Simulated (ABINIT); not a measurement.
# BaO (Fm-3m): G0W0 in ABINIT against the k mesh

How does the gap of BaO (Fm-3m) converge in the k mesh?

Calculated with ABINIT 10.8.3; PBE and many-body steps on it, plane waves.

The database entry behind the starting cell differs from later determinations by our own check (about 0.7 % short), so it need not match the best structure at ambient conditions.

## (1) The starting structure

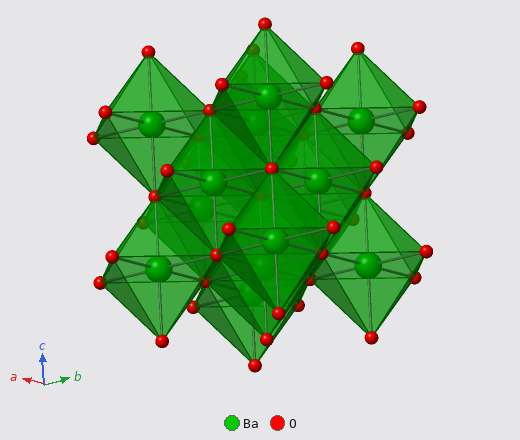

Start, viewed from a free direction; barium green, oxygen red. This picture shows the conventional cell, with its axes. Some periodic images of atoms are drawn too.

The cell and positions come from the Crystallography Open Database and are kept as given unless a step says otherwise. Spin-orbit coupling is left out unless a step names it.

## (2) Empty states on the mesh, 6×6×6 mesh, 283 bands

This step: ABINIT 10.8.3; DFT, PBE, plane waves, norm-conserving pseudopotentials.

The sums over transitions need many empty states on a uniform mesh; this step solves for them.

run.abi

```
acell 3*1.0 Angstrom
rprim 
  -0.000000000000 2.750000000000 2.750000000000
  2.750000000000 -0.000000000000 2.750000000000
  2.750000000000 2.750000000000 -0.000000000000
ntypat 2
znucl 56 8
natom 2
typat 1 2
xred 
  0.000000000000 0.000000000000 0.000000000000
  0.500000000000 0.500000000000 0.500000000000
pp_dirpath "pseudos"
pseudos "Ba.upf, O.upf"
ecut 36
ngkpt 6 6 6
nshiftk 1
shiftk 0 0 0
kptopt 1
chksymbreak 0
irdden 1
istwfk *1
nband 283
prtvol 0
optdriver 6
gwr_task "HDIAGO"
paral_kgb 0
occopt 1
indata_prefix "in"
outdata_prefix "out"
tmpdata_prefix "tmp"
```

Command:

```
$ OMP_NUM_THREADS=1 mpirun -n 8 abinit run.abi > log
```

Log:

```text
.Version 10.8.3 of ABINIT. v10.8.2 released Aug 2026.

 Symmetries : space group Fm -3 m (#225); Bravais cF (face-center cubic)
[... echo of the input left out ...]
== DATASET  1 ==================================================================
-   mpi_nproc: 8, omp_nthreads: 1 (-1 if OMP is not activated)

--- !DatasetInfo
iteration_state: {dtset: 1, }
dimensions: {natom: 2, nkpt: 16, mband: 283, nsppol: 1, nspinor: 1, nspden: 1, mpw: 2914, }
cutoff_energies: {ecut:  36.0, pawecutdg:  -1.0, }
[...]
Direct band gap semiconductor
 Fundamental gap:     1.938 (eV)
   VBM:     5.775 (eV) at k: [ 5.0000E-01,  5.0000E-01,  0.0000E+00]
   CBM:     7.713 (eV) at k: [ 5.0000E-01,  5.0000E-01,  0.0000E+00]
 Direct gap:         1.938 (eV) at k: [ 5.0000E-01,  5.0000E-01,  0.0000E+00]

== END DATASET(S) ==============================================================
================================================================================

 -outvars: echo values of variables after computation  --------
           etotal      0.0000000000E+00
            nband         283
             nkpt          16
          spgroup         225
 [... the other variables as echoed above ...]

 Calculation completed.
```

Wall time 35 s (8 MPI ranks of Intel Xeon Platinum 8488C (Sapphire Rapids), shared host); peak memory 4.2 GiB; 4.6 min of CPU time.

Numbers from this step:

- gap: 1.938 eV
- k of the valence top: 0.5, 0.5, 0
- k of the conduction bottom: 0.5, 0.5, 0
- least direct gap: 1.938 eV
- k points computed: 16
- lowest point of the top converged band, above the valence top: 182.4928 eV

On this mesh the gap is 1.938 eV.

The density comes from a self-consistent run that is not shown.

## (3) Empty states on the mesh, 2×2×2 mesh, 83 bands

run.abi: that of step 2 with these lines changed.

```diff
@@ -15,3 +15,3 @@
 ecut 36
-ngkpt 6 6 6
+ngkpt 2 2 2
 nshiftk 1
@@ -22,3 +22,3 @@
 istwfk *1
-nband 283
+nband 83
 prtvol 0
```

Log:

```text
[banner, memory and clock lines left out]
.Version 10.8.3 of ABINIT. v10.8.2 released Aug 2026.

 Symmetries : space group Fm -3 m (#225); Bravais cF (face-center cubic)
[... echo of the input left out ...]
== DATASET  1 ==================================================================
-   mpi_nproc: 8, omp_nthreads: 1 (-1 if OMP is not activated)

--- !DatasetInfo
iteration_state: {dtset: 1, }
dimensions: {natom: 2, nkpt: 3, mband: 83, nsppol: 1, nspinor: 1, nspden: 1, mpw: 2914, }
cutoff_energies: {ecut:  36.0, pawecutdg:  -1.0, }
[...]
Integrated=    1.6000E+01

 === KS gaps after direct diagonalization ===
 Direct band gap semiconductor
 Fundamental gap:     1.938 (eV)
   VBM:     5.775 (eV) at k: [ 5.0000E-01,  5.0000E-01,  0.0000E+00]
   CBM:     7.713 (eV) at k: [ 5.0000E-01,  5.0000E-01,  0.0000E+00]
 Direct gap:         1.938 (eV) at k: [ 5.0000E-01,  5.0000E-01,  0.0000E+00]

== END DATASET(S) ==============================================================

 -outvars: echo values of variables after computation  --------
           etotal      0.0000000000E+00
            nband          83
             nkpt           3
          spgroup         225
 [... the other variables as echoed above ...]

 Calculation completed.
```

The job ended after 8.7 s (8 MPI ranks; peak memory 3 GiB; 67 s of CPU time).

Numbers from this step:

```
gap                                                           : 1.938 eV
k of the valence top                                          : 0.5, 0.5, 0
k of the conduction bottom                                    : 0.5, 0.5, 0
least direct gap                                              : 1.938 eV
k points computed                                             : 3
lowest point of the top converged band, above the valence top : 70.9294 eV
```

On this mesh the gap is 1.938 eV.

## (4) Empty states on the mesh, 4×4×4 mesh, 83 bands

run.abi: that of step 3 with these lines changed.

```diff
@@ -15,3 +15,3 @@
 ecut 36
-ngkpt 2 2 2
+ngkpt 4 4 4
 nshiftk 1
```

Log:

```text
[banner, memory and clock lines left out]
.Version 10.8.3 of ABINIT. v10.8.2 released Aug 2026.

 Symmetries : space group Fm -3 m (#225); Bravais cF (face-center cubic)
[... echo of the input left out ...]
== DATASET  1 ==================================================================
-   mpi_nproc: 8, omp_nthreads: 1 (-1 if OMP is not activated)

--- !DatasetInfo
iteration_state: {dtset: 1, }
dimensions: {natom: 2, nkpt: 8, mband: 83, nsppol: 1, nspinor: 1, nspden: 1, mpw: 2914, }
cutoff_energies: {ecut:  36.0, pawecutdg:  -1.0, }
[...]
Integrated=    1.6000E+01

 === KS gaps after direct diagonalization ===
 Direct band gap semiconductor
 Fundamental gap:     1.938 (eV)
   VBM:     5.775 (eV) at k: [ 5.0000E-01,  5.0000E-01,  0.0000E+00]
   CBM:     7.713 (eV) at k: [ 5.0000E-01,  5.0000E-01,  0.0000E+00]
 Direct gap:         1.938 (eV) at k: [ 5.0000E-01,  5.0000E-01,  0.0000E+00]

== END DATASET(S) ==============================================================

 -outvars: echo values of variables after computation  --------
           etotal      0.0000000000E+00
            nband          83
             nkpt           8
          spgroup         225
 [... the other variables as echoed above ...]

 Calculation completed.
```

Wall time 17 s (8 MPI ranks); peak memory 4.1 GiB; 2.2 min of CPU time.

This step gave:

```
gap                                                           : 1.938 eV
k of the valence top                                          : 0.5, 0.5, 0
k of the conduction bottom                                    : 0.5, 0.5, 0
least direct gap                                              : 1.938 eV
k points computed                                             : 8
lowest point of the top converged band, above the valence top : 70.1781 eV
```

On this mesh the gap is 1.938 eV.

## (5) Empty states on the mesh, 8×8×8 mesh, 83 bands

run.abi: that of step 4 with these lines changed.

```diff
@@ -15,3 +15,3 @@
 ecut 36
-ngkpt 4 4 4
+ngkpt 8 8 8
 nshiftk 1
```

Log:

```text
[banner, memory and clock lines left out]
.Version 10.8.3 of ABINIT. v10.8.2 released Aug 2026.

 Symmetries : space group Fm -3 m (#225); Bravais cF (face-center cubic)
[... echo of the input left out ...]
== DATASET  1 ==================================================================
-   mpi_nproc: 8, omp_nthreads: 1 (-1 if OMP is not activated)

--- !DatasetInfo
iteration_state: {dtset: 1, }
dimensions: {natom: 2, nkpt: 29, mband: 83, nsppol: 1, nspinor: 1, nspden: 1, mpw: 2922, }
cutoff_energies: {ecut:  36.0, pawecutdg:  -1.0, }
[...]
Integrated=    1.6000E+01

 === KS gaps after direct diagonalization ===
 Direct band gap semiconductor
 Fundamental gap:     1.938 (eV)
   VBM:     5.775 (eV) at k: [ 5.0000E-01,  5.0000E-01,  0.0000E+00]
   CBM:     7.713 (eV) at k: [ 5.0000E-01,  5.0000E-01,  0.0000E+00]
 Direct gap:         1.938 (eV) at k: [ 5.0000E-01,  5.0000E-01,  0.0000E+00]

== END DATASET(S) ==============================================================

 -outvars: echo values of variables after computation  --------
           etotal      0.0000000000E+00
            nband          83
             nkpt          29
          spgroup         225
 [... the other variables as echoed above ...]

 Calculation completed.
```

The job ended after 59 s (8 MPI ranks; peak memory 4.2 GiB).

Numbers from this step:

```
gap                                                           : 1.938 eV
k of the valence top                                          : 0.5, 0.5, 0
k of the conduction bottom                                    : 0.5, 0.5, 0
least direct gap                                              : 1.938 eV
k points computed                                             : 29
lowest point of the top converged band, above the valence top : 69.1513 eV
```

On this mesh the gap is 1.938 eV.

## (6) Screening, 2×2×2 mesh, 75 bands, screening to 163.3 eV

The RPA dielectric matrix is built and inverted for each q.

This step: RPA screening on PBE, plane waves, norm-conserving pseudopotentials.

run.abi: that of step 5 with these lines changed.

```diff
@@ -15,3 +15,3 @@
 ecut 36
-ngkpt 8 8 8
+ngkpt 2 2 2
 nshiftk 1
@@ -20,10 +20,11 @@
 chksymbreak 0
-irdden 1
 istwfk *1
-nband 83
-prtvol 0
-optdriver 6
-gwr_task "HDIAGO"
-paral_kgb 0
 occopt 1
+irdwfk 1
+optdriver 3
+nband 75
+ecuteps 6
+inclvkb 2
+awtr 1
+symchi 1
 indata_prefix "in"
```

Log:

```text
.Version 10.8.3 of ABINIT. v10.8.2 released Aug 2026.

 Symmetries : space group Fm -3 m (#225); Bravais cF (face-center cubic)
[... echo of the input left out ...]
== DATASET  1 ==================================================================
-   mpi_nproc: 8, omp_nthreads: 1 (-1 if OMP is not activated)

--- !DatasetInfo
iteration_state: {dtset: 1, }
dimensions: {natom: 2, nkpt: 3, mband: 75, nsppol: 1, nspinor: 1, nspden: 1, mpw: 2914, }
cutoff_energies: {ecut:  36.0, pawecutdg:  -1.0, }
electrons: {nelect:   1.60000000E+01, charge:   0.00000000E+00, occopt:   1.00000000E+00, tsmear:   1.00000000E-02, }

 SCREENING: Calculation of the susceptibility and dielectric matrices

 Based on a program developped by R.W. Godby, V. Olevano, G. Onida, and L. Reining.
 Incorporated in ABINIT by V. Olevano, G.-M. Rignanese, and M. Torrent.
.Using double precision arithmetic ; gwpc =  8

[... cell and pseudopotentials left out ...]
--------------------------------------------------------------------------------

 ==== K-mesh for the wavefunctions ====
 Number of points in the irreducible wedge :     3
[... list of points left out ...]
 Together with 48 symmetry operations and time-reversal symmetry
 yields     8 points in the full Brillouin Zone.

 ==== Q-mesh for the screening function ====
 Number of points in the irreducible wedge :     3
[... list of points left out ...]
 Together with 48 symmetry operations and time-reversal symmetry
 yields     8 points in the full Brillouin Zone.

 setmesh: FFT mesh size selected  =    27x   27x   27
          total number of points  =        19683

 vcoul_init : cutoff-mode = AUXILIARY_FUNCTION
 q-points for optical limit:   1
     1)      0.000010    0.000020    0.000030

- screening: taking advantage of time-reversal symmetry
- Maximum band index for partially occupied states nbvw = 8
- Remaining bands to be divided among processors   nbcw = 67
- Number of bands treated by each node ~8

 Number of electrons calculated from density =   16.0000; Expected =   16.0000
 average of density, n =  0.057003
 r_s =    1.6119
 omega_plasma =   23.0305 [eV]

 calculating chi0 at frequencies [eV] :
  1    0.000000E+00    0.000000E+00
  2    0.000000E+00    2.303049E+01

--------------------------------------------------------------------------------
  q-point number  1        q = ( 0.000000, 0.000000, 0.000000) [r.l.u.]
--------------------------------------------------------------------------------
[... chi0 elements left out ...]
 For q-point:  0.000010 0.000020 0.000030
  dielectric constant =   6.2812
  dielectric constant without local fields =   6.9062

  Average fulfillment of the sum rule on Im[epsilon] for q-point    1 :     74.40  [%]
[... wings left out ...]
  q-point number  2        q = ( 0.500000, 0.000000, 0.000000) [r.l.u.]
--------------------------------------------------------------------------------
[... chi0 elements left out ...]
  Average fulfillment of the sum rule on Im[epsilon] for q-point    2 :     83.31  [%]

 [... 1 further q-points ...]
```

Run time: 2.7 s. Hardware: 8 MPI ranks; peak memory 0.11 GiB.

This step gave:

```
ε∞ with local fields, on this mesh, along the program's q direction : 6.281
the same without local fields                                       : 6.906
plasma frequency                                                    : 23.03 eV
plane waves in the screening matrix                                 : 181
```

Local fields lower ε∞ by 9 %. On a Γ-centred mesh this coarse the value itself is usually too large, while a short band sum pulls it down.

## (7) 2×2×2

This step: G0W0 on PBE, plane waves, norm-conserving pseudopotentials.

run.abi: that of step 6 with these lines changed.

```diff
@@ -23,8 +23,17 @@
 irdwfk 1
-optdriver 3
+optdriver 4
 nband 75
+gwcalctyp 0
+ecutsigx 36
+symsigma 1
+nkptgw 2
+kptgw 
+  0.5000000000 0.5000000000 0.0000000000
+  0.0000000000 0.0000000000 0.0000000000
+bdgw 
+  6 10
+  6 12
 ecuteps 6
-inclvkb 2
-awtr 1
-symchi 1
+irdscr 1
+ppmodel 1
 indata_prefix "in"
```

Log:

```text
.Version 10.8.3 of ABINIT. v10.8.2 released Aug 2026.

 Symmetries : space group Fm -3 m (#225); Bravais cF (face-center cubic)
[... echo of the input left out ...]
== DATASET  1 ==================================================================
-   mpi_nproc: 8, omp_nthreads: 1 (-1 if OMP is not activated)

--- !DatasetInfo
iteration_state: {dtset: 1, }
dimensions: {natom: 2, nkpt: 3, mband: 75, nsppol: 1, nspinor: 1, nspden: 1, mpw: 2914, }
cutoff_energies: {ecut:  36.0, pawecutdg:  -1.0, }
electrons: {nelect:   1.60000000E+01, charge:   0.00000000E+00, occopt:   1.00000000E+00, tsmear:   1.00000000E-02, }

 SIGMA: Calculation of the GW corrections

 Based on a program developped by R.W. Godby, V. Olevano, G. Onida, and L. Reining.
 Incorporated in ABINIT by V. Olevano, G.-M. Rignanese, and M. Torrent.
.Using double precision arithmetic ; gwpc =  8

[... cell and pseudopotentials left out ...]
--------------------------------------------------------------------------------

 ==== K-mesh for the wavefunctions ====
 Number of points in the irreducible wedge :     3
[... list of points left out ...]
 Together with 48 symmetry operations and time-reversal symmetry
 yields     8 points in the full Brillouin Zone.

 ==== Q-mesh for screening function ====
 Number of points in the irreducible wedge :     3
[... list of points left out ...]
 Together with 48 symmetry operations and time-reversal symmetry
 yields     8 points in the full Brillouin Zone.

 vcoul_init : cutoff-mode = AUXILIARY_FUNCTION
 q-points for optical limit:   1
     1)      0.000010    0.000020    0.000030
 setmesh: FFT mesh size selected  =    40x   40x   40
          total number of points  =        64000

 Number of electrons calculated from density =   16.0000; Expected =   16.0000
 average of density, n =  0.057003
 r_s =    1.6119
 omega_plasma =   23.0305 [eV]

 === KS Band Gaps ===
  >>>> For spin  1
   Minimum direct gap =   1.9384 [eV], located at k-point      :   0.5000  0.5000  0.0000
   Fundamental gap    =   1.9384 [eV], Top of valence bands at :   0.5000  0.5000  0.0000
                                       Bottom of conduction at :   0.5000  0.5000  0.0000
 SIGMA fundamental parameters:
 PLASMON POLE MODEL  1
 number of plane-waves for SigmaX                 2891
 number of plane-waves for SigmaC and W            181
 number of plane-waves for wavefunctions          2891
 number of bands                                    75
 number of independent spin polarizations            1
 number of spinorial components                      1
 number of k-points in IBZ                           3
 number of q-points in IBZ                           3
 number of symmetry operations                      48
 number of k-points in BZ                            8
 number of q-points in BZ                            8
 number of frequencies for dSigma/dE                 9
 frequency step for dSigma/dE [eV]                0.25
 number of omega for Sigma on real axis              0
 max omega for Sigma on real axis  [eV]           0.00
 zcut for avoiding poles [eV]                     0.10

 EPSILON^-1 parameters (SCR file):
 dimension of the eps^-1 matrix on file            181
 dimension of the eps^-1 matrix used               181
 number of plane-waves for wavefunctions          2891
 number of bands                                    75
 number of q-points in IBZ                           3
 number of frequencies                               2
 number of real frequencies                          1
 number of imag frequencies                          1

 matrix elements of self-energy operator (all in [eV])

 Perturbative Calculation

--- !SelfEnergy_ee
iteration_state: {dtset: 1, }
kpoint     : [   0.500,    0.500,    0.000, ]
spin       : 1
KS_gap     :    1.938
QP_gap     :    2.368
Delta_QP_KS:    0.430
data: !SigmaeeData |
     Band     E0 <VxcDFT>   SigX SigC(E0)      Z dSigC/dE  Sig(E)    E-E0       E
        6   5.561 -18.666 -23.108   4.524   0.764  -0.308 -18.603   0.063   5.624
        7   5.561 -18.666 -23.108   4.524   0.764  -0.308 -18.603   0.063   5.624
        8   5.775 -18.673 -22.862   4.301   0.769  -0.301 -18.586   0.086   5.861
        9   7.713  -8.634  -4.256  -3.763   0.839  -0.192  -8.118   0.516   8.229
       10  11.860 -11.599  -6.397  -3.996   0.828  -0.208 -10.601   0.999  12.858

--- !SelfEnergy_ee
iteration_state: {dtset: 1, }
kpoint     : [   0.000,    0.000,    0.000, ]
spin       : 1
KS_gap     :    4.097
QP_gap     :    4.614
Delta_QP_KS:    0.518
data: !SigmaeeData |
     Band     E0 <VxcDFT>   SigX SigC(E0)      Z dSigC/dE  Sig(E)    E-E0       E
        6   5.336 -18.493 -23.133   4.671   0.762  -0.313 -18.469   0.025   5.360
[...]
10  10.476  -9.798  -4.792  -4.018   0.834  -0.199  -8.974   0.823  11.299
       11  10.476  -9.798  -4.792  -4.018   0.834  -0.199  -8.974   0.823  11.299
       12  10.476  -9.798  -4.792  -4.018   0.834  -0.199  -8.974   0.823  11.299

== END DATASET(S) ==============================================================
================================================================================

 -outvars: echo values of variables after computation  --------
           etotal      0.0000000000E+00
            nband          75
             nkpt           3
          spgroup         225
 [... the other variables as echoed above ...]

 Calculation completed.
```

The job ended after 3.3 s (8 MPI ranks; peak memory 0.93 GiB).

This step gave:

| Item | Value |
| --- | --- |
| G0W0 gap on the points computed | 2.368 eV |
| starting gap on the mesh | 1.938 eV |
| k of the valence top | 0.5, 0.5, 0 |
| k of the conduction bottom | 0.5, 0.5, 0 |
| Z at the valence top | 0.769 |
| Z at the conduction bottom | 0.839 |
| least direct G0W0 gap on the computed points | 2.368 eV |

(Part 1 of 2 ends here.)

[Paths, hosts, dates, memory and timing lines, banners, echoed tables and standing remarks are left out of the program output.]

[Logs are printed without paths, hosts, clocks, repeated set-up lines and the standing remarks that a program may print on its own settings, such as how far it seeks lower states.]

[Runs of the session that timed out or met a known fault of the program may be left out.]

[Hosts, paths, dates, database ids (printed as entryN), source tags and the programs' standing remarks are cut or masked in the printed files.]

[G0W0 gaps are taken among the corrected bands and points alone; a level outside them can change the order at an edge.]

[Where the unnamed code stands beside ABINIT at settings called matched, ABINIT's density can come from a denser mesh and the files from another edition; pairs whose starting gaps differed by over 0.03 eV were left out, so agreement reads better than it is.]
